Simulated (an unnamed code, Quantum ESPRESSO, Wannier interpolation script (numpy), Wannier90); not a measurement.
# NbH: spin Hall conductivity from Wannier functions, part 2 of 2

Aim: the intrinsic spin Hall conductivity of NbH and its change with filling.

Quantum ESPRESSO and Wannier90; PBE, plane waves, spinors with spin–orbit coupling; Wannier interpolation.

So far. Step 2 (The state with spin–orbit coupling): The run, held to time reversal, converged; its Fermi energy lies at 17.10 eV on this program's zero.

## (7) Check of the interpolation

Level of this step: PBE plane-wave DFT on spinors with spin-orbit coupling, PseudoDojo norm-conserving fully relativistic potentials; Wannier interpolation (Wannier90).

Before any sum the model is held against the path.

Input file w.win:

```
(the same file with)
geninterp = true
```

The run is started by

```bash
$ OMP_NUM_THREADS=1 postw90.x w > geninterp.out
```

The log of the run:

```text
[excerpt: banners, tables of k-points and intermediate centres left out]
                                    SYSTEM
                                    ------
                              Lattice Vectors (Ang)
                    a_1    -1.606964   1.606964   1.984301
                    a_2     1.606964  -1.606964   1.984301
                    a_3     1.606964   1.606964  -1.984301
                   Unit Cell Volume:      20.49651  (Ang^3)
                        Reciprocal-Space Vectors (Ang^-1)
                    b_1     0.000000   1.954986   1.583224
                    b_2     1.954986   0.000000   1.583224
                    b_3     1.954986   1.954986   0.000000
 *----------------------------------------------------------------------------*
 |   Site       Fractional Coordinate          Cartesian Coordinate (Ang)     |
 +----------------------------------------------------------------------------+
 | nb   1   0.00000   0.00000   0.00000   |    0.00000   0.00000   0.00000    |
 | h    1   0.50000   0.50000   0.00000   |    0.00000   0.00000   1.98430    |
 *----------------------------------------------------------------------------*
 *-------------------------------- POSTW90 -----------------------------------*
 |  Number of Wannier Functions               :                20             |
 |  Number of electrons per state             :                 1             |
 |  Scissor shift applied to conduction bands :             0.000             |
 |  Number of valence bands                   :       not defined             |
 |  Fermi energy (eV)                         :             0.000             |
 |  Output verbosity (1=low, 5=high)          :                 1             |
 |  Timing Level (1=low, 5=high)              :                 1             |
[... cut ...]
 *----------------------------------------------------------------------------*
 *----------------------------------------------------------------------------*
 *------------------------Generic Band Interpolation--------------------------*
 |  Compute Properties at given k-points      :                 T             |
 |  Calculate band gradients                  :                 F             |
 |  Write data into a single file             :                 T             |
 *----------------------------------------------------------------------------*
 *---------------------------------- K-MESH ----------------------------------*
 +----------------------------------------------------------------------------+
 |                    Distance to Nearest-Neighbour Shells                    |
 |                    ------------------------------------                    |
 |          Shell             Distance (Ang^-1)          Multiplicity         |
 |          -----             -----------------          ------------         |
 +----------------------------------------------------------------------------+
 | The b-vectors are chosen automatically                                     |
 | The following shells are used:                       1,  2                 |
 +----------------------------------------------------------------------------+
 |                        Shell   # Nearest-Neighbours                        |
 |                        -----   --------------------                        |
 |                          1               8                                 |
 |                          2               4                                 |
 +----------------------------------------------------------------------------+
 | Completeness relation is fully satisfied [Eq. (B1), PRB 56, 12847 (1997)]  |
 +----------------------------------------------------------------------------+
 |                  b_k Vectors (Ang^-1) and Weights (Ang^2)                  |
 |                  ----------------------------------------                  |
 |            No.         b_k(x)      b_k(y)      b_k(z)        w_b           |
 |            ---        --------------------------------     --------        |
 +----------------------------------------------------------------------------+
 |                           b_k Directions (Ang^-1)                          |
 |                           -----------------------                          |
 |            No.           x           y           z                         |
 |            ---        --------------------------------                     |
 +----------------------------------------------------------------------------+
 Reading restart information from file w.chk :
 written on   at 00:09:20 ... done
 *---------------------------------------------------------------------------*
 |                      Generic Band Interpolation routines                  |
 *---------------------------------------------------------------------------*
 |                                All done.                                  |
 *---------------------------------------------------------------------------*
 *===========================================================================*
 *===========================================================================*
 All done: postw90 exiting
```

Wannier model against the run's bands. Electronic bands along the path, in eV, zero at the Fermi level; # counts the bands kept:

```tsv
point	#3	#4	#5	#6	#7	#8	#9	#10
Γ	-0.74	-0.74	-0.67	-0.67	0.65	0.65	0.96	0.96
X	-3.25	-3.25	1.29	1.29	3.10	3.10	3.68	3.68
P	-1.86	-1.86	-1.78	-1.78	1.05	1.05	3.69	3.69
N	-4.34	-4.34	-1.57	-1.57	-0.06	-0.06	3.23	3.23
Γ	-0.74	-0.74	-0.67	-0.67	0.65	0.65	0.96	0.96
M	-3.63	-3.63	3.67	3.67	3.74	3.74	4.25	4.25
```

The same for DFT:

```tsv
point	#3	#4	#5	#6	#7	#8	#9	#10
Γ	-0.74	-0.74	-0.67	-0.67	0.65	0.65	0.96	0.96
X	-3.25	-3.25	1.29	1.29	3.08	3.08	3.65	3.65
P	-1.86	-1.86	-1.78	-1.78	1.08	1.08	3.67	3.67
N	-4.34	-4.34	-1.57	-1.57	-0.06	-0.06	3.17	3.17
Γ	-0.74	-0.74	-0.67	-0.67	0.65	0.65	0.96	0.96
M	-3.63	-3.63	3.67	3.67	3.67	3.67	4.22	4.22
```

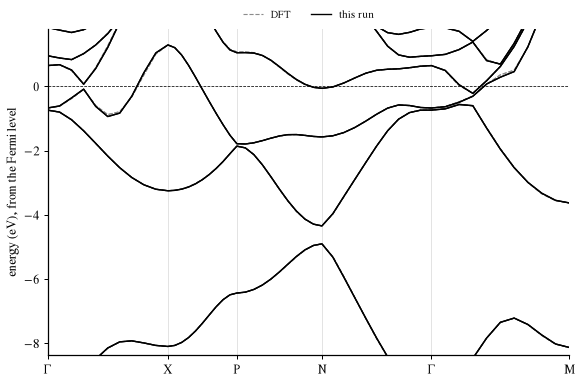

Electronic bands along the path; dashed: DFT.

Numbers from this step:

```yaml
miss_along_the_path_near_the_fermi_energy_r_m_s: 0.0173 eV
miss_along_the_path_near_the_fermi_energy_largest: 0.0729 eV
```

## (8) Interpolation on dense meshes

The spin Berry curvature peaks sharply where spin–orbit coupling splits states near the Fermi energy, so the sum is repeated on finer meshes, and a temperature smooths the occupation step.

A script takes Wannier90's subspace and gauge as they are, with no iterations of its own, and reads the exact spin matrices. Pairs of states closer than 0.02 eV are damped in the spin and orbital sums (the key broadening serves the optics alone). Meshes are rounded to multiples of the Wannier mesh, and the results are averaged over the point group, which imposes its zeros and equalities. 

Input file berry.in:

```
seed = w
model = wannier90
reduce_mesh = true
fermi_energy = 17.09992
temperature = 100
threads = 4
electrons = 6
meshes = 42 42 42  84 84 84  132 132 132
outer_window = 7.31 53.47
frozen_window = 7.31 20.1
broadening = 0.05
```

The run is started by

```bash
$ python berry.py berry.in
```

The log of the run:

```text
Wannier interpolation of Berry-phase quantities

 bands 42, functions 20, k-points 216 (6 6 6), neighbours 12
 states in the outer window: 36 to 40; frozen: 4 to 12
 subspace: Omega_I = 19.3440 A^2 [...]; least singular value of the projections 5.80e-02; [...]; share on the trial orbitals 0.9755
 total spread 32.6609 A^2
   n      centre (A)                     spread (A^2)
   1    0.0000    0.0000    0.0000     2.4102
   2    0.0000    0.0000    0.0000     2.4102
   3    0.0000    0.0000    0.0000     2.7369
   4    0.0000    0.0000    0.0000     2.7369
   5    0.0000    0.0000    0.0000     2.5073
   6    0.0000    0.0000    0.0000     2.5073
[...]
sums are averaged over 32 operations of the point group (16 with time reversal)
 Fermi level of the model for 6 electrons at 100 K: 17.1343 eV (+34 meV from the typed one)
 model ready after 7 s

 anomalous Hall conductivity at the Fermi level (S/cm)
   mesh            T = 0: yz          zx          xy    |  T: yz          zx          xy       seconds   points summed
   42   42   42          0.0         0.0         0.0  |         0.0         0.0         0.0      12.9     74088
   84   84   84          0.0         0.0         0.0  |         0.0         0.0         0.0       9.2     52704
  132  132  132          0.0         0.0         0.0  |         0.0         0.0         0.0      30.8    180144
 mesh 42 42 42: spin Hall z:xy x:yz y:zx    -375.3    -592.3    -630.7; orbital    3984.9    4256.0    5045.1; Nernst   0.000   0.000   0.000
 mesh 84 84 84: spin Hall z:xy x:yz y:zx    -370.5    -598.3    -634.2; orbital    3983.4    4253.8    5042.3; Nernst   0.000   0.000   0.000
 mesh 132 132 132: spin Hall z:xy x:yz y:zx    -370.9    -598.1    -634.3; orbital    3982.0    4256.4    5044.2; Nernst   0.000   0.000   0.000
 largest part removed by the averaging on the shifted mesh 42 42 42 (noise of model and mesh): ahc 0, shc 9, ohc 18

 at the Fermi level, T = 100 K: states below 6.000, density of states 1.229 /eV a cell
[...]
plasma energies xx yy zz (eV):    6.478    6.478    5.654
[...]
spin Hall conductivity ((hbar/e) S/cm); rows current, columns field
   x         0.0        0.0        0.0
             0.0        0.0     -598.1
             0.0      634.3        0.0
   y         0.0        0.0      598.1
             0.0        0.0        0.0
          -634.3        0.0        0.0
   z         0.0     -370.9        0.0
           370.9        0.0        0.0
             0.0        0.0        0.0
 orbital (atom-centred) Hall conductivity ((hbar/e) S/cm); rows current, columns field
   x         0.0        0.0        0.0
             0.0        0.0     4256.4
             0.0    -5044.2        0.0
   y         0.0        0.0    -4256.4
             0.0        0.0        0.0
          5044.2        0.0        0.0
   z         0.0     3982.0        0.0
         -3982.0        0.0        0.0
             0.0        0.0        0.0
[...]
done after 60 s
```

It took 61 s on 4 threads; peak memory 0.39 GiB; 3.9 min of CPU time.

Counting electrons on the dense mesh moves the Fermi energy by +34 meV from the typed one; the mesh and smearing of the self-consistent run and the miss of the model all enter. All sums of the script use the moved value.

The model follows the run's bands within 1.5 eV of the Fermi energy to 17 meV r.m.s. and 73 meV at worst, inside the 50 and 400 meV that were set as limits.

On the meshes from coarse to fine the spin Hall component z:xy at 100 K reads -375, -370 and -371 (hbar/e) S/cm. The last step changes it by under 1 %, so at the Fermi energy the sum has settled for this model.

T = 100 K, mesh [132, 132, 132]. Spin Hall conductivity against shift of the Fermi energy, zero at the neutral filling; values in (hbar/e) S/cm:

```tsv
shift of the Fermi energy (eV)	z:xy	x:yz	y:zx
-1.50	-72.5	-102	-100
-1.25	-82.4	-93.3	-92.4
-1.00	-133	-126	-124
-0.75	-442	-260	-243
-0.50	-523	-758	-741
-0.25	-764	-849	-874
0.00	-371	-598	-634
0.25	-177	-329	-350
0.50	-255	-220	-215
0.75	-606	-254	-241
1.00	-144	-150	-120
1.25	-51.5	-158	-131
1.50	-19.7	-254	-224
```

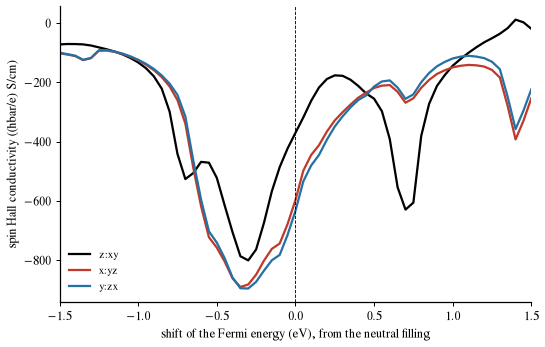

Spin Hall conductivity, plotted against shift of the Fermi energy.

Lorentzian half width 0.05 eV; sound only where both levels lie in the frozen window. Table of interband conductivity by photon energy:

```tsv
photon energy (eV)	Re xx = Re yy (S/cm)	Re zz (S/cm)
0.0000	574	549
0.2500	1803	1591
0.5000	3505	2384
0.7500	4295	3418
1.0000	3783	5235
1.2500	3845	8099
1.5000	3935	9045
1.7500	4240	8724
2.0000	4344	8326
2.2500	4982	9066
2.5000	5514	6728
2.7500	5042	5783
3.0000	5020	5980
3.2500	4965	6245
3.5000	5199	6206
3.7500	5826	6349
4.0000	5984	6579
4.2500	6692	7226
4.5000	7427	7944
4.7500	6346	6449
5.0000	4139	3993
5.2500	3852	3915
5.5000	4153	4388
5.7500	4808	5047
6.0000	4400	5677
```

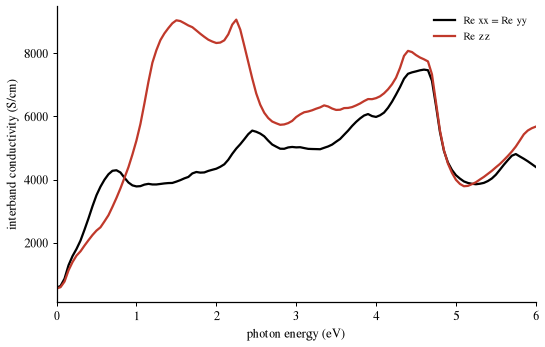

Interband conductivity, plotted against photon energy.

## (9) Spin Hall conductivity by postw90

postw90 gives one component by its own formula, as a check of size and sign.

Input file w.win:

```
(the same file with)
berry = true
berry_task = shc
shc_method = qiao
berry_kmesh = 30 30 30
shc_alpha = 1
shc_beta = 2
shc_gamma = 3
kubo_adpt_smr = false
kubo_smr_fixed_en_width = 0.05
fermi_energy_min = 16.0999
fermi_energy_max = 18.0999
fermi_energy_step = 0.1
```

The run is started by

```bash
$ OMP_NUM_THREADS=1 mpirun -n 4 postw90.x w > shc.out
```

The log of the run:

```text
[excerpt: banners, tables of k-points and intermediate centres left out]
                                    SYSTEM
                                    ------
                              Lattice Vectors (Ang)
                    a_1    -1.606964   1.606964   1.984301
                    a_2     1.606964  -1.606964   1.984301
                    a_3     1.606964   1.606964  -1.984301
                   Unit Cell Volume:      20.49651  (Ang^3)
                        Reciprocal-Space Vectors (Ang^-1)
                    b_1     0.000000   1.954986   1.583224
                    b_2     1.954986   0.000000   1.583224
                    b_3     1.954986   1.954986   0.000000
 *----------------------------------------------------------------------------*
 |   Site       Fractional Coordinate          Cartesian Coordinate (Ang)     |
 +----------------------------------------------------------------------------+
 | nb   1   0.00000   0.00000   0.00000   |    0.00000   0.00000   0.00000    |
 | h    1   0.50000   0.50000   0.00000   |    0.00000   0.00000   1.98430    |
 *----------------------------------------------------------------------------*
 *-------------------------------- POSTW90 -----------------------------------*
 |  Number of Wannier Functions               :                20             |
 |  Number of electrons per state             :                 1             |
 |  Scissor shift applied to conduction bands :             0.000             |
 |  Number of valence bands                   :       not defined             |
 |  Fermi energy     :      21 steps from   16.100 to   18.100 eV             |
 |  Output verbosity (1=low, 5=high)          :                 1             |
 |  Timing Level (1=low, 5=high)              :                 1             |
[... cut ...]
 +----------------------------------------------------------------------------+
 | Completeness relation is fully satisfied [Eq. (B1), PRB 56, 12847 (1997)]  |
 +----------------------------------------------------------------------------+
 |                  b_k Vectors (Ang^-1) and Weights (Ang^2)                  |
 |                  ----------------------------------------                  |
 |            No.         b_k(x)      b_k(y)      b_k(z)        w_b           |
 |            ---        --------------------------------     --------        |
 +----------------------------------------------------------------------------+
 |                           b_k Directions (Ang^-1)                          |
 |                           -----------------------                          |
 |            No.           x           y           z                         |
 |            ---        --------------------------------                     |
 +----------------------------------------------------------------------------+
 Reading restart information from file w.chk :
 written on   at 00:09:20 ... done
 Reading overlaps from w.mmn in get_AA_R
 Reading spin matrices from w.spn in get_SS_R : Created
 Reading spin matrices from w.spn in get_SHC_R : Created
 Reading overlaps from w.mmn in get_SHC_R
 Properties calculated in module  b e r r y
   * Spin Hall Conductivity
     Qiao's SHC (Phys.Rev.B 98.214402)
     Fermi energy scan
 Calculation started
   k-points       wall      diff
 Interpolation grid: 30 30 30
 Using fixed smearing
       fixed smearing width    0.050 eV
 Output data files related to Spin Hall conductivity:
   * w-shc-fermiscan.dat
 All done: postw90 exiting
```

T = 0 K, mesh [30, 30, 30]. The spin Hall conductivity, z:xy by shift of the Fermi energy, zero at the Fermi energy typed for the model:

```tsv
shift of the Fermi energy (eV)	spin Hall conductivity, z:xy ((hbar/e) S/cm)
-1.000	-122
-0.900	-158
-0.800	-232
-0.700	-462
-0.600	-520
-0.500	-401
-0.400	-1029
-0.300	-1194
-0.200	-798
-0.100	-533
0.000	-466
0.100	-286
0.200	-203
0.300	-195
0.400	-212
0.500	-244
0.600	-357
0.700	-636
0.800	-546
0.900	-294
1.000	-164
```

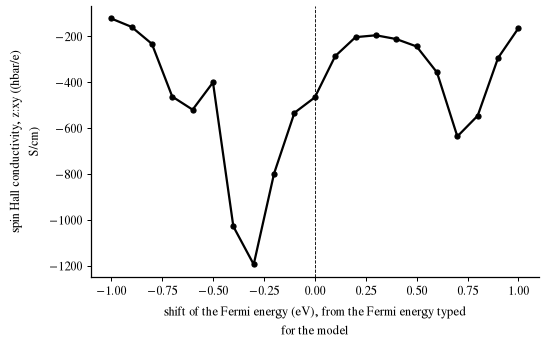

Spin Hall conductivity, z:xy, plotted against shift of the Fermi energy.

The scan is centred on the Fermi energy typed for the model. At zero temperature and on this coarse mesh it is a rough check: at zero shift it gives -466, and the dense sum at 100 K gave -371 for this component, at a Fermi energy moved by +34 meV. The two also damp close pairs of states differently (0.05 and 0.02 eV), which matters where spin–orbit splittings are that small.

## (10) A check by hand

The volume an atom is 10.25 Å³, and its cube root, d = 2.17 Å, serves as a length scale. One conductance quantum over that length gives (e²/h)/d = 3.874×10⁻⁵ S / 2.17×10⁻⁸ cm = 1785 S/cm. The computed -371 (ħ/e) × S/cm is -0.21 of that. For a sample with a resistivity of 50 μΩ cm (σ = 2×10⁴ S/cm, a value assumed for the example) the spin Hall angle, θ = (2e/ħ) σ_s/σ, would be 2 × -371/20000 = -3.7 %; authors who leave out the factor 2 quote half of that.

## (11) Results

| Property | Result |
| --- | --- |
| spin Hall conductivity z:xy (spin:current,field) at 100 K | -371 (hbar/e) S/cm |
| Wannier functions | 20, miss along the path 17 meV r.m.s. near the Fermi energy |

In words: The spin Hall conductivity z:xy is -371 (hbar/e) S/cm. Within ±1.0 eV this spin Hall component is largest in size, about -801, with the Fermi energy shifted by -0.30 eV; away from zero shift the mesh wasn't checked. The largest component of the tensor is another one, x:zy with 634 on the last mesh and 634 on the one before. Only the intrinsic part is computed; wherever there are carriers, scattering adds side-jump and skew parts of either sign. The cell comes from a database of computed structures and need not be a phase that has been made.

[Logs and program files are shortened in this print: banners, set-up blocks, solver, clock and traceback lines can be left out without a mark of their own.]

[Logs are printed without paths, hosts, clocks, repeated set-up lines and the standing remarks that a program may print on its own settings, such as how far it seeks lower states.]

[Hosts, paths, dates, database ids (printed as entryN), source tags and the programs' standing remarks are cut or masked in the printed files.]

[Where a cell is said to come from a database of computed structures, the database is the Materials Project.]

[Lattice constants of own cells that a recipe calls measured were typed without a cited source.]

[This study's Quantum ESPRESSO runs used version 7.5.]
